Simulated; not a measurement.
**AsH₂Se (quartet): correlated methods under varied settings at distance As1–Se2 = 7.369 Å**

Aim: run AsH₂Se (quartet) at one geometry under a spread of methods and options, and see what each costs and gives.

Computed with an electronic-structure code, Gaussian basis. Level: the settings change from run to run.

30 further runs of the same task are left out: 27 that didn't finish, 3 set aside as unsound or not needed.

### 1 The system

The geometry derives from a PBE0/def2-TZVP stationary point (not a proven minimum). One bond is set to the value named and the two fragments are kept rigid. No spin-orbit coupling is included. The filled d shell of As, Se may be among the frozen orbitals whatever the setting's name suggests; the logs give the count.

4 atoms, charge 0, spin multiplicity 4.

Atoms are counted from 1 here; the program's logs count them from 0.

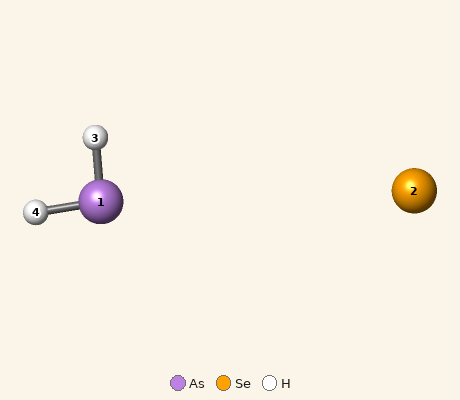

The geometry (arsenic purple, selenium orange, hydrogen white); atoms are numbered from 1 in the order of the file.

### 2 CASCI(3,4)/STO-3G

in.yaml

```yaml
crystal:
  periodic: [false, false, false]
  atoms:
    - {symbol: As, position_ang: [0.000129, -0.345580, 1.435782]}
    - {symbol: Se, position_ang: [0.000061, -0.259289, -5.932713]}
    - {symbol: H, position_ang: [0.000062, 1.168513, 1.525836]}
    - {symbol: H, position_ang: [-0.000252, -0.563645, 2.971096]}
basis:
  gaussian: {orbitals: STO-3G, fitting: {mean_field: def2-universal-jkfit}}
magnetization: {spin_polarized: false, initial_magnetization: 3}
correlation: {active_space: {window: {electrons: 3, orbitals: 4}, fixed_orbitals: true, states: [{multiplicity: 4, weights: [1, 1, 1, 1]}], root: 3}}
```

Launch:

```console
> dft run in.yaml --threads 1 --pin off --events-out ev --progress --plain --max-ram 2393MiB
```

Output:

```text
Functional definition: HF
  name "HF"
  cite "Fock, Z. Phys. 61, 126 (1930) doi:10.1007/BF01340294"
  parent pbe
  exchange = exact_x
  correlation = 0
568 factors; integrals over basis functions are off by at most 1.8e-2 eV
mean field evaluation 1: about -124735.1069 eV, gradient 4.1e0 eV
mean field evaluation 2: about -124735.1838 eV, gradient 5.7e-1 eV
mean field evaluation 4: about -124735.1855 eV, gradient 9.2e-5 eV
mean field evaluation 8: about -124735.1856 eV, gradient 1.5e-3 eV
mean field evaluation 16: about -124735.1856 eV, gradient 4.5e-3 eV
mean field evaluation 32: about -124735.1834 eV, gradient 3.5e-4 eV
mean field -124735.18568640 eV, -4583.9335254297 hartree, gradient 2.9e-10 eV, S^2 3.750000; 9 other end points of the search recorded, 0 dependent functions left out
reference -124735.18568640 eV, -4583.9335254297 hartree; 36, 33 occupied and 2, 5 virtual orbitals, 568 factors
state -124735.18568640 eV, -4583.9335254297 hartree
state -124726.02217051 eV, -4583.5967724318 hartree
state -124716.44810383 eV, -4583.2449319711 hartree
state -124716.42309937 eV, -4583.2440130742 hartree
Total energy: -124716.42309937 eV, -4583.2440130742 hartree
```

Run time: 3.9 s. Hardware: 1 thread of Arm Neoverse V2, shared host.

From the report: 4 determinants; active occupations (of the averaged states) 0.75, 0.75, 0.75, 0.75.

### 3 MP2 on ROHF/cc-pVDZ

in.yaml

```yaml
crystal:
  periodic: [false, false, false]
  atoms:
    - {symbol: As, position_ang: [0.000129, -0.345580, 1.435782]}
    - {symbol: Se, position_ang: [0.000061, -0.259289, -5.932713]}
    - {symbol: H, position_ang: [0.000062, 1.168513, 1.525836]}
    - {symbol: H, position_ang: [-0.000252, -0.563645, 2.971096]}
basis:
  gaussian: {orbitals: cc-pVDZ}
magnetization: {spin_polarized: false, initial_magnetization: 3}
correlation: {method: mp2, electrons: valence}
accuracy: high
output: {forces: true}
```

Same command.

Output:

```text
Functional definition: HF
  name "HF"
  cite "Fock, Z. Phys. 61, 126 (1930) doi:10.1007/BF01340294"
  parent pbe
  exchange = exact_x
  correlation = 0
1158 factors; integrals over basis functions are off by at most 4.8e-9 eV
mean field evaluation 1: about -126127.1086 eV, gradient 7.7e0 eV
mean field evaluation 2: about -126127.1135 eV, gradient 7.8e0 eV
mean field evaluation 4: about -126127.4905 eV, gradient 6.1e-1 eV
mean field evaluation 8: about -126127.4932 eV, gradient 1.9e-4 eV
mean field evaluation 16: about -126127.4932 eV, gradient 6.0e-6 eV
mean field evaluation 32: about -126127.4938 eV, gradient 7.9e-3 eV
mean field evaluation 64: about -126127.4928 eV, gradient 5.5e-3 eV
mean field evaluation 96: about -126127.4933 eV, gradient 1.4e-3 eV
mean field evaluation 128: about -126127.4933 eV, gradient 1.5e-2 eV
mean field -126127.49379710 eV, -4635.0999047576 hartree, gradient 9.2e-9 eV, S^2 3.750000; 9 other end points of the search recorded, 0 dependent functions left out
mean field evaluation 160: about -126127.7012 eV, gradient 2.4e-4 eV
mean field evaluation 192: about -126127.7014 eV, gradient 6.3e-2 eV
mean field evaluation 224: about -126127.7006 eV, gradient 6.1e-2 eV
mean field evaluation 256: about -126127.6997 eV, gradient 1.6e-2 eV
mean field evaluation 288: about -126127.7012 eV, gradient 1.8e-3 eV
18 core orbitals not correlated: weight in the atoms' cores, before any rotation towards them, 1.000 or more for the frozen orbitals, at most 0.000 for the correlated occupied ones
reference -126127.49379710 eV, -4635.0999047576 hartree; 18, 15 occupied and 28, 31 virtual orbitals, 1158 factors
second order -5.56939300 eV of doubles, -0.13550159 eV of singles
the calculation of the forces begins
Total energy: -126133.19869169 eV, -4635.3095557669 hartree
Atom 0 at     0.000129    -0.345580     1.435782 Å, force    -0.000084    -0.280291     0.363138 eV/Å
Atom 1 at     0.000061    -0.259289    -5.932713 Å, force     0.000000    -0.000029     0.000973 eV/Å
Atom 2 at     0.000062     1.168513     1.525836 Å, force    -0.000046     0.030044     0.177633 eV/Å
Atom 3 at    -0.000252    -0.563645     2.971096 Å, force     0.000129     0.250276    -0.541743 eV/Å
Dipole moment:    -0.000019     0.066209     0.067250 e Å
```

Wall time 41 s (1 thread of Arm Neoverse V2, shared host).

### 4 BCCD on ROHF/STO-3G

Edit in.yaml of step 3 so:

```diff
@@ -8,6 +8,6 @@
 basis:
-  gaussian: {orbitals: cc-pVDZ}
+  gaussian: {orbitals: STO-3G}
 magnetization: {spin_polarized: false, initial_magnetization: 3}
-correlation: {method: mp2, electrons: valence}
-accuracy: high
-output: {forces: true}
+hamiltonian: {pseudopotentials: {relativity: none}}
+correlation: {method: bccd, electrons: all, diis_vectors: 4}
+scf: {lower_state_search: off}
```

The command is unchanged.

Output:

```text
Functional definition: HF
  name "HF"
  cite "Fock, Z. Phys. 61, 126 (1930) doi:10.1007/BF01340294"
  parent pbe
  exchange = exact_x
  correlation = 0
these checks for a lower state are left out or cut short: stability, starts, cluster_reference, orbital_swaps, neighbouring_geometries, increment
370 factors; integrals over basis functions are off by at most 1.9e-5 eV
mean field evaluation 1: about -124735.0989 eV, gradient 4.1e0 eV
mean field evaluation 2: about -124735.0990 eV, gradient 4.2e0 eV
mean field evaluation 4: about -124735.1785 eV, gradient 1.3e-1 eV
mean field evaluation 8: about -124735.1785 eV, gradient 2.4e-6 eV
mean field -124735.17854812 eV, -4583.9332631027 hartree, gradient 2.4e-6 eV, S^2 3.750000; 0 other end points of the search recorded, 0 dependent functions left out
reference -124735.17854812 eV, -4583.9332631027 hartree; 36, 33 occupied and 2, 5 virtual orbitals, 370 factors
second order -0.75807432 eV of doubles, -0.02110376 eV of singles
cycle   1  -1.04750631 eV  change   -2.7e-1 eV  update   4.7e-2
cycle   2  -1.20217067 eV  change   -1.5e-1 eV  update   2.0e-2
cycle   3  -1.20531911 eV  change   -3.1e-3 eV  update   4.9e-3
cycle   4  -1.20693216 eV  change   -1.6e-3 eV  update   1.8e-3
cycle   5  -1.20739303 eV  change   -4.6e-4 eV  update   6.9e-4
cycle   6  -1.20738505 eV  change    8.0e-6 eV  update   2.5e-4
cycle   7  -1.20748140 eV  change   -9.6e-5 eV  update   1.0e-4
cycle   8  -1.20754833 eV  change   -6.7e-5 eV  update   2.9e-5
Total energy: -124736.38609645 eV, -4583.9776396855 hartree
Checks for a lower state left out: stability, starts, cluster_reference, orbital_swaps, neighbouring_geometries, increment
```

Wall time 4.2 s (1 thread of Arm Neoverse V2, shared host).

From the report: correlation -1.2075 eV; largest double amplitude 0.08.

### 5 BCCD on UHF/STO-3G

in.yaml

```yaml
crystal:
  periodic: [false, false, false]
  atoms:
    - {symbol: As, position_ang: [0.000129, -0.345580, 1.435782]}
    - {symbol: Se, position_ang: [0.000061, -0.259289, -5.932713]}
    - {symbol: H, position_ang: [0.000062, 1.168513, 1.525836]}
    - {symbol: H, position_ang: [-0.000252, -0.563645, 2.971096]}
basis:
  gaussian: {orbitals: STO-3G, point_charges: [{charge: 1.00, position_ang: [4.500, 0.918, 0.397]}]}
magnetization: {spin_polarized: true, initial_magnetization: 3}
correlation: {method: bccd, electrons: all}
scf: {lower_state_search: off}
output: {forces: true}
```

The command is unchanged.

Output:

```text
Functional definition: HF
  name "HF"
  cite "Fock, Z. Phys. 61, 126 (1930) doi:10.1007/BF01340294"
  parent pbe
  exchange = exact_x
  correlation = 0
these checks for a lower state are left out or cut short: starts, cluster_reference, orbital_swaps, neighbouring_geometries, increment
370 factors; integrals over basis functions are off by at most 1.9e-5 eV
mean field evaluation 1: about -124735.0967 eV, gradient 3.4e0 eV
mean field evaluation 2: about -124735.0968 eV, gradient 3.4e0 eV
mean field evaluation 4: about -124735.2238 eV, gradient 5.0e-1 eV
mean field evaluation 8: about -124735.2325 eV, gradient 1.2e-3 eV
mean field -124735.23250936 eV, -4583.9352461416 hartree, gradient 2.0e-8 eV, S^2 3.758675; 0 other end points of the search recorded, 0 dependent functions left out
reference -124735.23250936 eV, -4583.9352461416 hartree; 36, 33 occupied and 2, 5 virtual orbitals, 370 factors
second order -0.74665628 eV of doubles, -0.00000000 eV of singles
cycle   1  -1.00008551 eV  change   -2.5e-1 eV  update   4.6e-2
cycle   2  -1.15465958 eV  change   -1.5e-1 eV  update   1.9e-2
cycle   3  -1.15995352 eV  change   -5.3e-3 eV  update   5.3e-3
cycle   4  -1.16232952 eV  change   -2.4e-3 eV  update   2.1e-3
cycle   5  -1.16301974 eV  change   -6.9e-4 eV  update   8.2e-4
cycle   6  -1.16291584 eV  change    1.0e-4 eV  update   2.3e-4
cycle   7  -1.16304855 eV  change   -1.3e-4 eV  update   4.5e-5
cycle   8  -1.16306078 eV  change   -1.2e-5 eV  update   1.3e-5
cycle   9  -1.16305282 eV  change    8.0e-6 eV  update   6.3e-6
cycle  10  -1.16305525 eV  change   -2.4e-6 eV  update   2.8e-6
cycle  11  -1.16305523 eV  change    2.4e-8 eV  update   1.6e-6
cycle  12  -1.16305538 eV  change   -1.5e-7 eV  update   1.3e-6
cycle  13  -1.16305504 eV  change    3.5e-7 eV  update   1.2e-6
cycle  14  -1.16305510 eV  change   -6.5e-8 eV  update   1.2e-6
cycle  15  -1.16305527 eV  change   -1.6e-7 eV  update   1.2e-6
cycle  16  -1.16305527 eV  change   6.6e-10 eV  update   1.2e-6
cycle  17  -1.16305502 eV  change    2.5e-7 eV  update   1.2e-6
cycle  18  -1.16305479 eV  change    2.3e-7 eV  update   1.1e-6
cycle  19  -1.16305502 eV  change   -2.3e-7 eV  update   1.0e-6
cycle  20  -1.16305530 eV  change   -2.8e-7 eV  update   6.5e-7
cycle  21  -1.16305526 eV  change    3.6e-8 eV  update   2.2e-7
cycle  22  -1.16305523 eV  change    3.3e-8 eV  update   8.4e-8
cycle  23  -1.16305520 eV  change    2.3e-8 eV  update   4.5e-8
cycle  24  -1.16305523 eV  change   -2.4e-8 eV  update   2.7e-8
cycle  25  -1.16305523 eV  change    1.1e-9 eV  update   2.0e-8
cycle  26  -1.16305524 eV  change   -8.9e-9 eV  update   1.8e-8
cycle  27  -1.16305524 eV  change  -8.6e-10 eV  update   1.8e-8
cycle   1  -1.16305507 eV  update   3.8e-8
cycle   2  -1.16305498 eV  change    8.6e-8 eV  update   2.0e-8
cycle   3  -1.16305498 eV  change    7.7e-9 eV  update   1.6e-8
cycle   4  -1.16305498 eV  change    1.6e-9 eV  update   1.5e-8
cycle   5  -1.16305498 eV  change   4.2e-10 eV  update   1.5e-8
cycle   6  -1.16305498 eV  change  -3.2e-10 eV  update   1.5e-8
cycle   7  -1.16305498 eV  change   1.4e-10 eV  update   1.5e-8
cycle   8  -1.16305498 eV  change   -1.1e-9 eV  update   1.3e-8
cycle   9  -1.16305498 eV  change   -2.2e-9 eV  update   1.1e-8
cycle  10  -1.16305498 eV  change  -1.8e-10 eV  update   8.4e-9
the calculation of the forces begins
Total energy: -124736.39556434 eV, -4583.9779876237 hartree
Atom 0 at     0.000129    -0.345580     1.435782 Å, force     0.120548     0.059684     0.842989 eV/Å
Atom 1 at     0.000061    -0.259289    -5.932713 Å, force     0.003561     0.001010     0.004675 eV/Å
Atom 2 at     0.000062     1.168513     1.525836 Å, force    -0.054360    -0.462809     0.269476 eV/Å
Atom 3 at    -0.000252    -0.563645     2.971096 Å, force    -0.063813     0.418883    -1.089731 eV/Å
Dipole moment:    -0.061564     0.099845     0.155756 e Å
Checks for a lower state left out: starts, cluster_reference, orbital_swaps, neighbouring_geometries, increment
```

It took 57 s on 1 thread of Arm Neoverse V2, shared host; peak memory 0.59 GiB.

From the report: ⟨S²⟩ of the determinant 3.759 (pure quartet: 3.75); correlation -1.1631 eV; largest double amplitude 0.08.

### 6 CCSD(T) on UHF/cc-pVDZ

in.yaml

```yaml
crystal:
  periodic: [false, false, false]
  atoms:
    - {symbol: As, position_ang: [0.000129, -0.345580, 1.435782]}
    - {symbol: Se, position_ang: [0.000061, -0.259289, -5.932713]}
    - {symbol: H, position_ang: [0.000062, 1.168513, 1.525836]}
    - {symbol: H, position_ang: [-0.000252, -0.563645, 2.971096]}
basis:
  gaussian: {orbitals: cc-pVDZ}
magnetization: {spin_polarized: true, initial_magnetization: 3}
correlation: {method: ccsd_t, electrons: valence}
accuracy: high
scf: {omitted_lower_state_checks: [cluster_reference]}
```

Launched as before.

Output:

```text
Functional definition: HF
  name "HF"
  cite "Fock, Z. Phys. 61, 126 (1930) doi:10.1007/BF01340294"
  parent pbe
  exchange = exact_x
  correlation = 0
these checks for a lower state are left out or cut short: cluster_reference
1158 factors; integrals over basis functions are off by at most 4.8e-9 eV
mean field evaluation 1: about -126127.1680 eV, gradient 7.0e0 eV
mean field evaluation 2: about -126127.1740 eV, gradient 7.0e0 eV
mean field evaluation 4: about -126127.6969 eV, gradient 5.1e-1 eV
mean field evaluation 8: about -126127.7012 eV, gradient 1.6e-4 eV
mean field evaluation 16: about -126127.7012 eV, gradient 4.3e-4 eV
mean field evaluation 32: about -126127.7013 eV, gradient 5.2e-3 eV
mean field evaluation 64: about -126127.7016 eV, gradient 3.3e-3 eV
mean field evaluation 96: about -126127.7012 eV, gradient 2.0e-8 eV
mean field evaluation 128: about -126127.7012 eV, gradient 1.7e-2 eV
mean field -126127.70174409 eV, -4635.1075466685 hartree, gradient 1.4e-8 eV, S^2 3.768662; 9 other end points of the search recorded, 0 dependent functions left out
18 core orbitals not correlated: weight in the atoms' cores, before any rotation towards them, 1.000 or more for the frozen orbitals, at most 0.000 for the correlated occupied ones
reference -126127.70174409 eV, -4635.1075466685 hartree; 18, 15 occupied and 28, 31 virtual orbitals, 1158 factors
second order -5.46695249 eV of doubles, -0.00000000 eV of singles
cycle   1  -6.21625457 eV  change   -7.5e-1 eV  update   6.5e-2
cycle   2  -6.49186212 eV  change   -2.8e-1 eV  update   2.3e-2
cycle   3  -6.50585512 eV  change   -1.4e-2 eV  update   6.0e-3
cycle   4  -6.50768344 eV  change   -1.8e-3 eV  update   2.0e-3
cycle   5  -6.50728571 eV  change    4.0e-4 eV  update   7.3e-4
cycle   6  -6.50724637 eV  change    3.9e-5 eV  update   2.2e-4
cycle   7  -6.50731917 eV  change   -7.3e-5 eV  update   7.5e-5
cycle   8  -6.50732387 eV  change   -4.7e-6 eV  update   2.8e-5
cycle   9  -6.50732039 eV  change    3.5e-6 eV  update   9.9e-6
cycle  10  -6.50732315 eV  change   -2.8e-6 eV  update   2.6e-6
cycle  11  -6.50732330 eV  change   -1.5e-7 eV  update   1.1e-6
cycle  12  -6.50732346 eV  change   -1.6e-7 eV  update   6.4e-7
cycle  13  -6.50732317 eV  change    2.8e-7 eV  update   5.5e-7
cycle  14  -6.50732314 eV  change    3.6e-8 eV  update   5.3e-7
cycle  15  -6.50732294 eV  change    2.0e-7 eV  update   5.3e-7
cycle  16  -6.50732287 eV  change    6.9e-8 eV  update   5.3e-7
cycle  17  -6.50732283 eV  change    4.0e-8 eV  update   5.3e-7
cycle  18  -6.50732282 eV  change    1.0e-8 eV  update   5.2e-7
cycle  19  -6.50732284 eV  change   -2.2e-8 eV  update   5.2e-7
cycle  20  -6.50732293 eV  change   -9.3e-8 eV  update   4.9e-7
cycle  21  -6.50732298 eV  change   -4.9e-8 eV  update   3.5e-7
cycle  22  -6.50732289 eV  change    9.7e-8 eV  update   1.2e-7
cycle  23  -6.50732287 eV  change    2.0e-8 eV  update   4.4e-8
cycle  24  -6.50732286 eV  change    4.2e-9 eV  update   1.9e-8
cycle  25  -6.50732286 eV  change    5.4e-9 eV  update   8.0e-9
cycle  26  -6.50732286 eV  change   3.5e-10 eV  update   3.5e-9
perturbative correction -0.12496151 eV, -0.0045922509 hartree
Total energy: -126134.33402846 eV, -4635.3512786236 hartree
Checks for a lower state left out: cluster_reference
```

It took 34 s on 1 thread of Arm Neoverse V2, shared host.

From the report: ⟨S²⟩ of the determinant 3.769 (pure quartet: 3.75); correlation -6.6323 eV; T1 0.006; largest double amplitude 0.06.

### 7 HF/cc-pVDZ

Edit in.yaml of step 6 so:

```diff
@@ -10,4 +10,3 @@
 magnetization: {spin_polarized: true, initial_magnetization: 3}
-correlation: {method: ccsd_t, electrons: valence}
-accuracy: high
-scf: {omitted_lower_state_checks: [cluster_reference]}
+hamiltonian: {xc: hf}
+output: {forces: true, orbitals: {seedname: orbitals}}
```

Same command.

Output:

```text
Functional definition: HF
  name "HF"
  cite "Fock, Z. Phys. 61, 126 (1930) doi:10.1007/BF01340294"
  parent pbe
  exchange = exact_x
  correlation = 0
742 factors; integrals over basis functions are off by at most 1.2e-3 eV
mean field evaluation 1: about -126127.1750 eV, gradient 7.0e0 eV
mean field evaluation 2: about -126127.1756 eV, gradient 7.0e0 eV
mean field evaluation 4: about -126127.6974 eV, gradient 5.1e-1 eV
mean field evaluation 8: about -126127.7011 eV, gradient 7.0e-3 eV
mean field evaluation 16: about -126127.6990 eV, gradient 5.0e-1 eV
mean field evaluation 32: about -126127.7017 eV, gradient 7.7e-4 eV
mean field evaluation 64: about -126127.7011 eV, gradient 7.3e-3 eV
mean field evaluation 96: about -126126.7622 eV, gradient 1.0e1 eV
mean field evaluation 128: about -126127.7007 eV, gradient 2.2e-3 eV
mean field evaluation 160: about -126127.6973 eV, gradient 5.1e-1 eV
mean field evaluation 192: about -126127.7001 eV, gradient 5.9e-2 eV
mean field -126127.70169578 eV, -4635.1075448931 hartree, gradient 7.9e-10 eV, S^2 3.768662; 3 other end points of the search recorded, 0 dependent functions left out
the calculation of the forces begins
reference -126127.70169578 eV, -4635.1075448931 hartree; 36, 33 occupied and 28, 31 virtual orbitals, 742 factors
Total energy: -126127.70169578 eV, -4635.1075448931 hartree
Atom 0 at     0.000129    -0.345580     1.435782 Å, force    -0.000115    -0.193726     0.477127 eV/Å
Atom 1 at     0.000061    -0.259289    -5.932713 Å, force     0.000000    -0.000030     0.000572 eV/Å
Atom 2 at     0.000062     1.168513     1.525836 Å, force    -0.000029    -0.005941     0.116653 eV/Å
Atom 3 at    -0.000252    -0.563645     2.971096 Å, force     0.000144     0.199697    -0.594352 eV/Å
Dipole moment:    -0.000018     0.064822     0.063054 e Å
```

Wall time 13 s (1 thread of Arm Neoverse V2, shared host).

From the report: ⟨S²⟩ of the determinant 3.769 (pure quartet: 3.75).

(Continued in part 2 of 2.)
